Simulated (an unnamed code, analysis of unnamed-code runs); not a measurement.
# The self-interstitial Li_i (4-fold void) in Li2ZnCl4 (Fd-3m) at charge −1, part 2 of 2

One charge state (−1) of a self-interstitial in Li2ZnCl4 (Fd-3m), run in a cell of 56 host atoms with 1 Li put in.

unnamed code; plane-wave PAW DFT, PBEsol; relaxation and single points of a defect supercell at fixed charge in a uniform background.

So far: The starting structure; Relaxing the atoms, PBEsol.

### 2. Relaxing the atoms, PBEsol (continued)

Level of this step: plane-wave PAW DFT, PBEsol; relaxation of all atoms of a defect supercell at fixed charge in a uniform background; PAW set soft_1 (unnamed code).

The steps of the relaxation:

| step | energy less that of the first step (eV) | largest force component (eV/Å) |
| --- | --- | --- |
| 1 | 0.0000 | 1.4318 |
| 2 | -0.7522 | 0.8704 |
| 3 | -1.1049 | 0.1776 |
| 4 | -1.1588 | 0.0497 |
| 5 | -1.1664 | 0.0094 |
| 6 | -1.1664 | 0.0093 |
| 7 | -1.1666 | 0.0179 |
| 8 | -1.1667 | 0.0107 |
| 9 | -1.1674 | 0.0096 |
| 10 | -1.1680 | 0.0133 |
| 11 | -1.1789 | 0.0816 |
| 12 | -1.2031 | 0.1369 |
| 13 | -1.1708 | 0.2308 |
| 14 | -1.3003 | 0.1533 |
| 15 | -1.3965 | 0.1097 |
| 16 | -1.4720 | 0.0996 |
| 17 | -1.4846 | 0.1695 |
| 18 | -1.4717 | 0.1342 |
| 19 | -1.4989 | 0.0851 |
| 20 | -1.5026 | 0.0217 |
| 21 | -1.5035 | 0.0122 |
| 22 | -1.5037 | 0.0030 |

Relaxation steps 13, 18 were tried and not accepted.

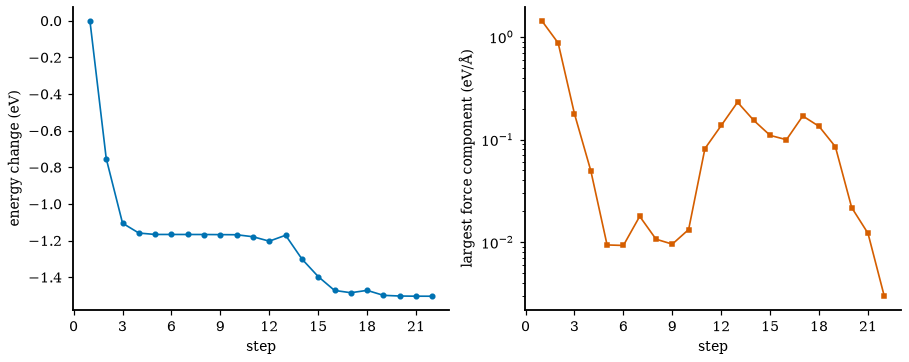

Energy and largest force along the relaxation.

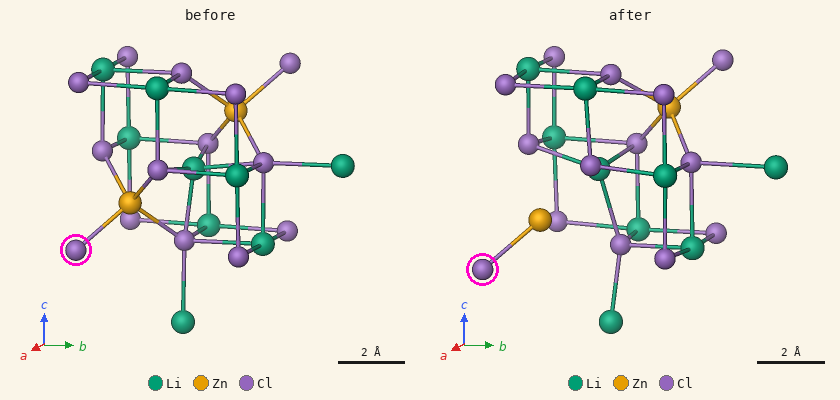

Before and after: the atoms that start within 5 Å of the centre. Cl25, which moves most, is ringed if it is among them.

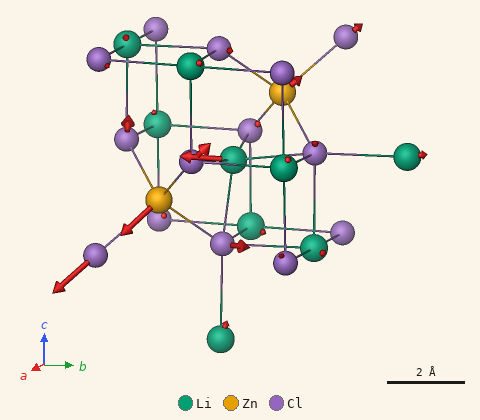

Displacements in the relaxation from the typed sites near the centre, exaggerated, the mean shift taken out; the longest in the cell stands for 0.76 Å.

The atoms that moved most (Å, from the sites as typed, ahead of the random displacement, the mean shift of all atoms taken out):

| atom | dx | dy | dz | length |
| --- | --- | --- | --- | --- |
| Cl25 | 0.440 | -0.438 | -0.445 | 0.764 |
| Zn21 | 0.392 | -0.372 | -0.403 | 0.674 |
| Li57 | 0.274 | -0.603 | 0.062 | 0.665 |
| Cl49 | -0.230 | 0.234 | -0.068 | 0.336 |
| Cl33 | 0.060 | 0.232 | 0.223 | 0.328 |
| Cl53 | -0.222 | -0.048 | 0.217 | 0.314 |
| Zn18 | -0.142 | 0.146 | 0.137 | 0.246 |
| Li5 | 0.092 | -0.088 | -0.159 | 0.204 |

The largest force component ends at 0.0030 eV/Å, within the tolerance of 0.01 eV/Å. The energy fell by 1.50 eV, counted from the randomly displaced start.

Neighbours of Li57 at the end:

| atom | distance (Å) |
| --- | --- |
| Zn21 | 2.419 |
| Cl49 | 2.494 |
| Cl33 | 2.495 |
| Cl53 | 2.498 |
| Cl46 | 2.865 |
| Cl31 | 2.877 |
| Cl41 | 2.881 |
| Zn18 | 2.931 |

### 3. Single point on the relaxed structure

This run also reports how far each state near the gap is spread.

Contents of qm1.point/input.yaml:

```yaml
crystal:
  checkpoint: "../qm1.relax_smeared.run"
  host: checkpoint
total_charge: -1
basis:
  ecutwfc: 420
  xc_grid: 2
hamiltonian:
  xc: pbesol
  pseudopotentials: { kind: paw, paw: { folder: soft_1 }, xc_functional: pbe }
kpoints:
  mp_grid: { grid: [1, 1, 1] }
scf:
  occupations: { method: fermi_dirac, width: 0.01 }
  max_iter: 60
output:
  forces: true
  eigenvalues: true
  charged_corrections:
    epsilon: 3.24
    static_epsilon: 8.04
    defect_position: [0.125, 0.408707, 0.341293]
  eigenstates: { localisation: true }
  populations: true
  band_densities: [{ bands: [v1, v1] }, { bands: [c1, c1] }]
  write_density: true
  write_potential: true
  volumetric_format: npy
  elf: true
checkpoint:
  read: "../qm1.relax_smeared.run"
  write: "../qm1.point.run"
  compress: false
  write_wavefunctions: false
  write_every: 100000
```

Started as:

```
$ dft run input.yaml --threads 4 --pin off --max-ram 7536MiB --backend cpu --events-out ev --progress --plain --runs-dir out
```

Numbers of over 12 decimals in the logs are rounded to 6 here.

Output:

```text
[...]
crystal.checkpoint: the structure is that of <dir>, a `relax` run, at its step 22: its result, under pbesol at a charge of -1 e; 57 atoms read, 0 with a starting moment; crystal.structure_sha256 for this input is
[...]
Crystal: 57 atoms, lattice volume = 1071.315 Å³
Basis set: ecut = 420 eV, 20863 PW (Γ), exchange–correlation on 144×144×144 points (8 copies of the dense FFT grid, shifted against one another)
Bands: 243, of which v1, the nominal top of the filled ones, is band 186 counted from 1 (185 counted from 0)
Symmetry: 1 space group operations
[...]
k-points: 1
[...]
Stability of the state it starts from, as read at its close in the unpolarized treatment: not read negative (Ritz values of 1 − χ₀K, real part plus size of imaginary part, from 1.1 to 1.7, by its mixing steps under no symmetry)
[...]
SCF iter   1: F=—  HF=-63723.129758 eV  |F-HF|=—  |Δ(HF+E_count)|=         —  Δρ=1.32e-6  dr2=1.77e-8  ethr=1.51e-11  ⟨swp⟩=5.0  Hψ=594  notcnv=0
[...]
SCF iter   2: F=-63723.129758 eV  HF=-63723.129758 eV  |F-HF|=5.38e-9  |Δ(HF+E_count)|=   1.01e-8  Δρ=8.20e-7  dr2=7.90e-9  ethr=4.76e-12  ⟨swp⟩=8.0  Hψ=1226  notcnv=0
SCF 1 converged in 2 iterations: F = -63723.129758 eV  dr2 = 7.90e-9
[...]
SCF converged after 2 iterations
Free energy (F): -63723.129758 eV
[...]
Internal energy: -63723.129758 eV  (E = F + TS)
E sigma→0 (E₀):  -63723.129758 eV
Fermi energy:    6.007400 eV
[...]
--- Forces (eV/Å), atoms counted from 1 ---
  atom   1  Li     0.00021097     0.00015422    -0.00034561
  atom   2  Li    -0.00021624    -0.00150033     0.00028858
  [... 7 atoms left out ...]
  atom  10  Li     0.00038077    -0.00067757     0.00053165
  [... 7 atoms left out ...]
  atom  18  Zn    -0.00010316     0.00060667    -0.00002765
  [... 2 atoms left out ...]
  atom  21  Zn     0.00132235    -0.00154430    -0.00110944
  [... 9 atoms left out ...]
  atom  31  Cl     0.00028696     0.00053320    -0.00057516
  [... 1 atom left out ...]
  atom  33  Cl    -0.00083476    -0.00003453    -0.00024184
  [... 7 atoms left out ...]
  atom  41  Cl     0.00059191     0.00005766    -0.00010443
  [... 4 atoms left out ...]
  atom  46  Cl    -0.00063651    -0.00061036     0.00015715
  [... 2 atoms left out ...]
  atom  49  Cl    -0.00001589     0.00015763     0.00128078
  [... 3 atoms left out ...]
  atom  53  Cl     0.00040382     0.00030233    -0.00055042
  [... 3 atoms left out ...]
  atom  57  Li    -0.00148998     0.00040677     0.00207273
  max |Σ_I F_I| component: 6.04e-5 eV/Å
--- Charged-cell corrections in eV (Makov–Payne, q = -1.000 e, ε = 3.240 of the electrons, 8.040 with the ions) ---
[...]
E_corr1          = +0.616182  (monopole, q²α_M/2εL)
  F Makov-Payne    = n/a  (the rows are of the electrons' constant alone; dft place-levels tells what screens the charge)
[...]
--- Band table (eV) ---
[...]
--- Löwdin populations: 57 sites ---
  site symbol       q [e]
     0     Li      2.3563
     1     Li      2.3576
  [... 7 atoms left out ...]
     9     Li      2.3562
  [... 7 atoms left out ...]
    17     Zn     10.6153
  [... 2 atoms left out ...]
    20     Zn     11.5878
  [... 9 atoms left out ...]
    30     Cl      7.5911
  [... 1 atom left out ...]
    32     Cl      7.6390
  [... 7 atoms left out ...]
    40     Cl      7.5911
  [... 4 atoms left out ...]
    45     Cl      7.5911
  [... 2 atoms left out ...]
    48     Cl      7.6389
  [... 3 atoms left out ...]
    52     Cl      7.6392
  [... 3 atoms left out ...]
    56     Li      2.4012
  spilling = 0.006995 (of n_electrons = 372.000000)
--- Band densities, each state counted as filled ---
  window                                       electrons  max residual (eV)  cut levels
  bands: [v1, v1]                               2.000000             2.3e-9           0
  bands: [c1, c1]                               2.000000             1.2e-5           0
```

Wall time 5 s (4 threads of Arm Neoverse V2, shared host); peak memory 1 GiB.

States next to the filling edge at the first k-point, on the run's own zero (eigenstates.tsv). The participation number counts the atoms that a state is spread over, of 57; bands count from 0.

| spin | band | energy (eV) | occupation | participation | largest share on | share |
| --- | --- | --- | --- | --- | --- | --- |
| both | 180 | 2.181 | 2.00 | 14.7 | Cl25 | 0.14 |
| both | 181 | 2.182 | 2.00 | 14.7 | Cl25 | 0.14 |
| both | 182 | 2.313 | 2.00 | 16.0 | Cl53 | 0.14 |
| both | 183 | 2.316 | 2.00 | 16.1 | Cl49 | 0.12 |
| both | 184 | 2.347 | 2.00 | 22.4 | Cl25 | 0.10 |
| both | 185 | 5.643 | 2.00 | 4.4 | Zn21 | 0.45 |
| both | 186 | 6.372 | 0.00 | 19.4 | Zn18 | 0.10 |
| both | 187 | 7.398 | 0.00 | 18.2 | Zn22 | 0.11 |
| both | 188 | 8.010 | 0.00 | 7.9 | Zn18 | 0.30 |
| both | 189 | 8.057 | 0.00 | 8.8 | Zn20 | 0.27 |
| both | 190 | 8.058 | 0.00 | 8.9 | Zn19 | 0.23 |

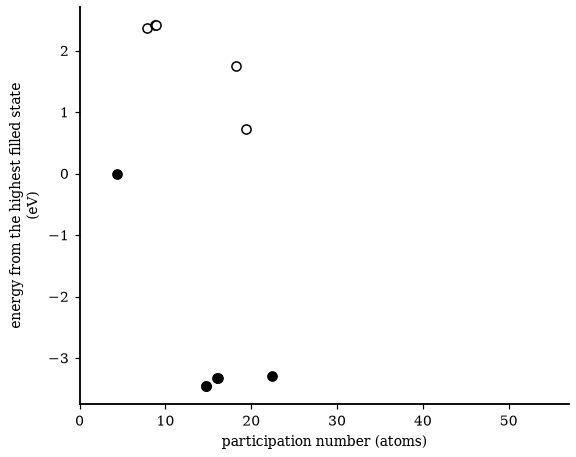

States next to the filling edge at the first k-point: energy against spread. Filled marks are occupied, open marks empty.

Under PBEsol at the zone centre alone, the highest filled state is spread over 4 of 57 atoms, and the lowest empty one, 0.73 eV above it, is spread over 19 of 57 atoms.

Löwdin populations of the atoms near the centre, and their excess over far atoms of the same element, which can also hold differences between inequivalent host sites (the log counts sites from 0):

| atom | distance from the centre (Å) | electrons | excess |
| --- | --- | --- | --- |
| Li57 | 0.67 | 2.401 | 0.045 |
| Cl46 | 2.26 | 7.591 | -0.012 |
| Cl49 | 2.34 | 7.639 | 0.036 |
| Zn18 | 2.51 | 10.615 | -0.015 |
| Cl31 | 2.62 | 7.591 | -0.012 |
| Cl33 | 2.72 | 7.639 | 0.036 |
| Cl41 | 2.93 | 7.591 | -0.012 |
| Zn21 | 2.93 | 11.588 | 0.957 |

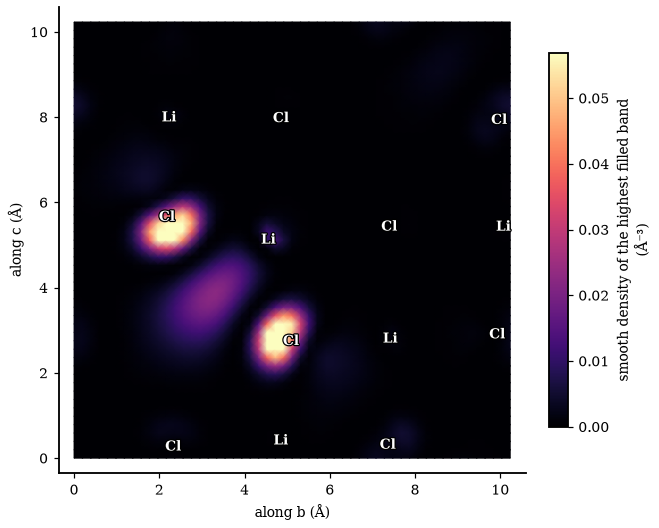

Smooth density of the highest filled band in the bc plane at fractional x = 0.125, through the centre, with atoms of Li and Cl within 0.45 Å of it.

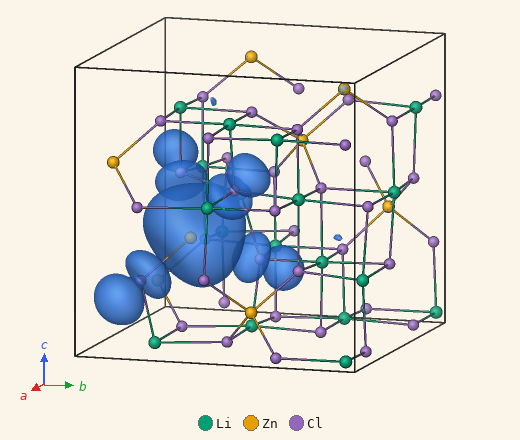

Surface of smooth density of the highest filled band = 0.0093 Å⁻³, which holds about 70 % of the integral of its size.

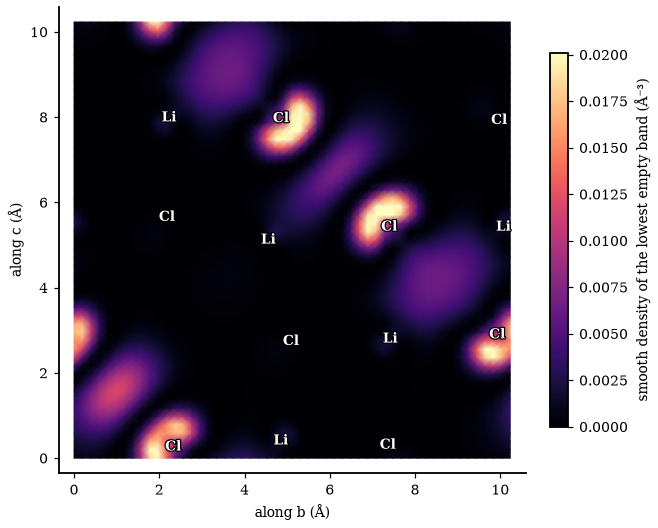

Smooth density of the lowest empty band in the bc plane at fractional x = 0.125, through the centre, with atoms of Li and Cl within 0.45 Å of it.

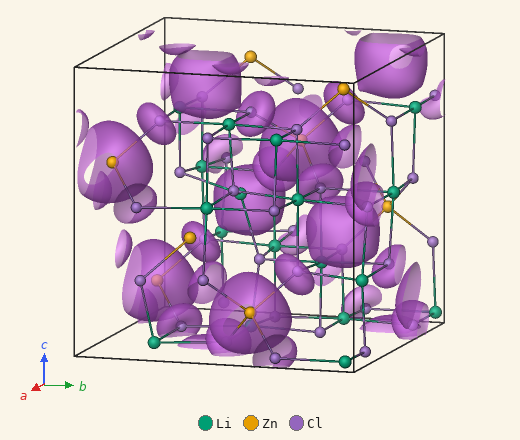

Surface of smooth density of the lowest empty band = 0.0064 Å⁻³, which holds about 70 % of the integral of its size.

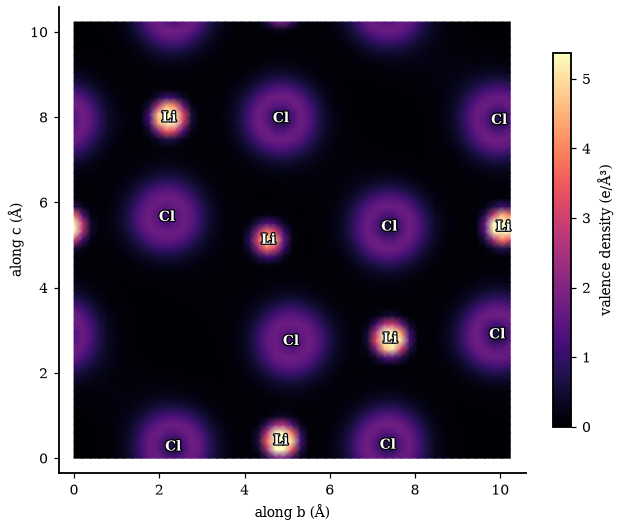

Valence density in the bc plane at fractional x = 0.125, through the centre, with atoms of Li and Cl within 0.45 Å of it. It is the smooth field of the valence electrons, not physical close to the nuclei.

### 4. What came out

```
charge                                                                 : −1
total moment                                                           : none, the run has no spin polarisation
energy gained in the first finished relaxation of this state as set up : 1.50 eV, from the start as set up
largest displacement from the places given at the start                : 0.76 Å
neighbours of Li57                                                     : Zn 2.42, Cl 2.49, Cl 2.50, Cl 2.50, Cl 2.87, Cl 2.88, Cl 2.88, Zn 2.93 Å
highest filled state at the first k-point                              : spread over 4 of 57 atoms
lowest empty state at the first k-point                                : 0.73 eV above it, spread over 19 of 57 atoms
```

**Reading.** At charge −1 the cell relaxes by 1.50 eV from its start (a figure that depends in part on that start) in its first finished relaxation; after the last one (PBEsol) atoms stand up to 0.76 Å from the places given at the start; at the first k-point the highest filled state is spread over 4 of 57 atoms and the lowest empty one lies 0.73 eV above it. The energy fell by 1.504 eV from the randomly displaced start; against the sites as typed, Cl25 ends farthest off, by 0.76 Å, once the mean shift is taken out. Li57 ends 0.67 Å from where it was put, so the defect's name tells the start alone. What this leaves open: sampling at the zone centre alone can move energies of charged and open-shell states by tenths of an eV or more in cells of this size; PBEsol makes the gap too small and tends to spread out bound carriers.

[Logs are printed without paths, hosts, clocks, repeated set-up lines and the standing remarks that a program may print on its own settings, such as how far it seeks lower states.]

[Hosts, paths, dates, database ids (printed as entryN), source tags and the programs' standing remarks are cut or masked in the printed files.]

[A defect's name tells the site on which it was built; relaxed atoms can leave that site.]

[For some hosts the program warned that the k-mesh of the response run may be too coarse for force constants and the static dielectric constant; such warnings are not shown here.]
